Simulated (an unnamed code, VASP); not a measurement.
# MoP: VASP beside the unnamed code, part 2 of 2

One calculation is typed for both programs; each brings its own data sets and cutoff. How far apart do they land?  The cell comes out of the VASP series on this material, whose earlier steps may have relaxed, scaled or displaced it; both programs get it as it stands.

VASP 6.6.1 and the unnamed code.

So far. Step 2 (unnamed code: single point, PBEsol): The run ends at a pressure of 0.17 GPa.

### 6. VASP: band structure, PBEsol, spin-orbit coupling

Level of this step: PBEsol, spin-orbit coupling; plane waves and PAW (Mo_sv, P) (VASP).

The same cell, functional, mesh and smearing now go to VASP, with its own data sets and cutoff.

Input file INCAR:

```
SYSTEM = MoP
PREC = Accurate
ENCUT = 400
EDIFF = 1E-06
NELM = 100
ISMEAR = 0
SIGMA = 0.05
LREAL = .FALSE.
ALGO = Normal
GGA = PS
LNONCOLLINEAR = .TRUE.
MAGMOM = 0 0 0 0 0 0
NBANDS = 30
GGA_COMPAT = .FALSE.
LASPH = .TRUE.
LSORBIT = .TRUE.
LMAXMIX = 4
LORBIT = 11
LWAVE = .FALSE.
LCHARG = .FALSE.
KPAR = 2
```

Input file POSCAR:

```
MoP
1.0
    3.1992169791      0.0000000000      0.0000000000
   -1.5996084895      2.7706031761      0.0000000000
    0.0000000000      0.0000000000      3.1824199546
Mo P
1 1
Direct
    0.0000000000      0.0000000000      0.0000000000
    0.3333333333      0.6666666667      0.5000000000
```

Input file KPOINTS:

```
Automatic mesh
0
Gamma
7 7 6
0 0 0
```

Input file KPOINTS_OPT:

```
Line mode
16
Line-mode
Reciprocal
  0.00000000   0.00000000   0.00000000 GAMMA
  0.50000000   0.00000000   0.00000000 M

  0.50000000   0.00000000   0.00000000 M
  0.33333333   0.33333333   0.00000000 K

  0.33333333   0.33333333   0.00000000 K
  0.00000000   0.00000000   0.00000000 GAMMA

  0.00000000   0.00000000   0.00000000 GAMMA
  0.00000000   0.00000000   0.50000000 A

  0.00000000   0.00000000   0.50000000 A
  0.50000000   0.00000000   0.50000000 L

  0.50000000   0.00000000   0.50000000 L
  0.33333333   0.33333333   0.50000000 H

  0.33333333   0.33333333   0.50000000 H
  0.00000000   0.00000000   0.50000000 A

  0.50000000   0.00000000   0.50000000 L
  0.50000000   0.00000000   0.00000000 M

  0.33333333   0.33333333   0.00000000 K
  0.33333333   0.33333333   0.50000000 H
```

PAW data sets: Mo_sv and P (PBE family, release 64).

On the command line:

```
$ mpirun -np 2 vasp_ncl
```

Numbers of over 12 decimals in the logs are rounded to 6 here.

Output:

```text
[banner, memory and clock lines left out]
running    2 mpi-ranks, on    1 nodes
[...]
[... a notice as in an earlier step ...]

 LDA part: xc-table for (Slater+PW92), standard interpolation
 POSCAR, INCAR and KPOINTS ok, starting setup
[...]
entering main loop
       N       E                     dE             d eps       ncg     rms          rms(c)
DAV:   1     0.133181601878E+03    0.13318E+03   -0.90669E+03  2928   0.103E+03
DAV:   2    -0.159186163924E+02   -0.14910E+03   -0.14453E+03  3264   0.332E+02
DAV:   3    -0.201732660732E+02   -0.42546E+01   -0.41949E+01  3582   0.530E+01
DAV:   4    -0.202067299793E+02   -0.33464E-01   -0.33447E-01  3232   0.484E+00
[...]
DAV:  11    -0.191584527304E+02    0.45327E-05   -0.70818E-05  3220   0.868E-02    0.215E-02
DAV:  12    -0.191584516299E+02    0.11005E-05   -0.47584E-06  3132   0.213E-02    0.502E-03
DAV:  13    -0.191584515832E+02    0.46623E-07   -0.13269E-07  1656   0.310E-03
   1 F= -.19158452E+02 E0= -.19157623E+02  d E =-.165662E-02  mag=    -0.0000    -0.0000    -0.0000
 Start KPOINTS_OPT (optional k-point list driver)
k-point batch [1-48\144]
       N       E                     dE             ncg
DAV:   1    -0.519106177472E+00   -0.17989E+05     2920
DAV:   2    -0.743377022429E+04   -0.74333E+04     3354
DAV:   3    -0.762943196934E+04   -0.19566E+03     3474
DAV:   4    -0.763106723745E+04   -0.16353E+01     3204
DAV:   5    -0.763108424462E+04   -0.17007E-01     3394
DAV:   6    -0.763108450612E+04   -0.26150E-03     3304
DAV:   7    -0.763108451096E+04   -0.48367E-05     3122
DAV:   8    -0.763108451111E+04   -0.15281E-06     2372
[...]
k-point batch [97-144\144]
       N       E                     dE             ncg
DAV:   1    -0.404444436466E+03   -0.32047E+05     2928
DAV:   2    -0.750427589172E+04   -0.70998E+04     3312
DAV:   3    -0.769050131016E+04   -0.18623E+03     3528
DAV:   4    -0.769196575716E+04   -0.14644E+01     3136
DAV:   5    -0.769198151356E+04   -0.15756E-01     3340
DAV:   6    -0.769198178149E+04   -0.26793E-03     3256
DAV:   7    -0.769198178609E+04   -0.45998E-05     2986
DAV:   8    -0.769198178625E+04   -0.15763E-06     1996
```

From OUTCAR (step 6):

```text
  Total        0.1418795      0.1418795     -0.2733222      0.0000000      0.0000000      0.0000000
  in kB        8.0585086      8.0585086    -15.5242242      0.0000000      0.0000000      0.0000000
  external PRESSURE =       0.1975977 kB  Pullay stress =       0.0000000 kB

 POSITION                                       TOTAL-FORCE (eV/Angst)
 -----------------------------------------------------------------------------------
      0.00000      0.00000      0.00000         0.000000     -0.000000      0.000000
     -0.00000      1.84707      1.59121        -0.000000      0.000000      0.000000
 -----------------------------------------------------------------------------------
    total drift:                               -0.000000      0.000000      0.000000

  FREE ENERGIE OF THE ION-ELECTRON SYSTEM (eV)
  ---------------------------------------------------
  free  energy   TOTEN  =       -19.1584515832 eV

  energy  without entropy=      -19.1567949643  energy(sigma->0) =      -19.15762327

 magnetization (x)
# of ion       s       p       d       tot
------------------------------------------
    1        0.000  -0.000   0.000   0.000
    2        0.000   0.000   0.000   0.000
--------------------------------------------------
tot          0.000  -0.000   0.000   0.000

 magnetization (y)
# of ion       s       p       d       tot
------------------------------------------
    1       -0.000   0.000   0.000  -0.000
    2        0.000   0.000   0.000   0.000
--------------------------------------------------
tot         -0.000   0.000   0.000  -0.000

 magnetization (z)
# of ion       s       p       d       tot
------------------------------------------
    1        0.000   0.000   0.000   0.000
    2        0.000  -0.000   0.000  -0.000
--------------------------------------------------
tot          0.000  -0.000   0.000  -0.000

[... 1 part as in an earlier step ...]

[... 2 further parts left out ...]
[key lines of the parts left out:]
E-fermi :  12.0082
```

The k-mesh is coarse for a metal.

The run ends at a pressure of 0.02 GPa.

### 7. Differences

What differs besides the data sets and the points named for the pairs above, as far as they apply: spin-orbit coupling enters by fully relativistic files in the unnamed code and inside the spheres in VASP. Total energies have different zeros and are not compared.

Both answers:

| quantity | unnamed code | VASP | difference |
| --- | --- | --- | --- |
| pressure (GPa) | 0.12 | 0.02 | +0.10 |

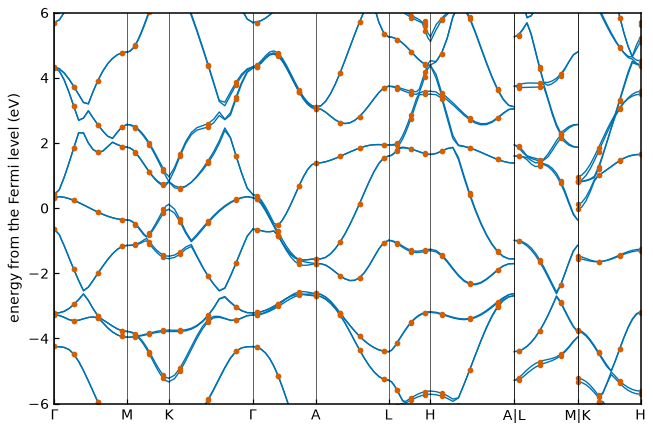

Bands from VASP (lines) and levels from the unnamed code (dots). Dots without a line are higher empty bands that the VASP plot leaves out.

Levels from 3 eV below to 2 eV above the Fermi level differ by 3 meV r.m.s. and 7 meV at most; each VASP level is matched to the nearest of the unnamed code, which flatters the figure a little. The unnamed code's pressure holds a Pulay correction of 0.04 GPa; VASP's holds none.

### 8. What came out

```
difference in pressure (single point, PBEsol)                                                  : 0.12 GPa
r.m.s. difference of levels near the Fermi level (band structure, PBEsol, spin-orbit coupling) : 2.9 meV
```

The difference in pressure is 0.12 GPa (single point, PBEsol), within the 1 GPa picked in this series as the mark of a large difference. Differences of this kind measure data sets and numerical settings, not the functional's error against experiment.

[Lines on the potential files, build, host, timing and source positions are cut from VASP's logs without a mark.]

[Logs are printed without paths, hosts, clocks, repeated set-up lines and the standing remarks that a program may print on its own settings, such as how far it seeks lower states.]

[Hosts, paths, dates, database ids (printed as entryN), source tags and the programs' standing remarks are cut or masked in the printed files.]
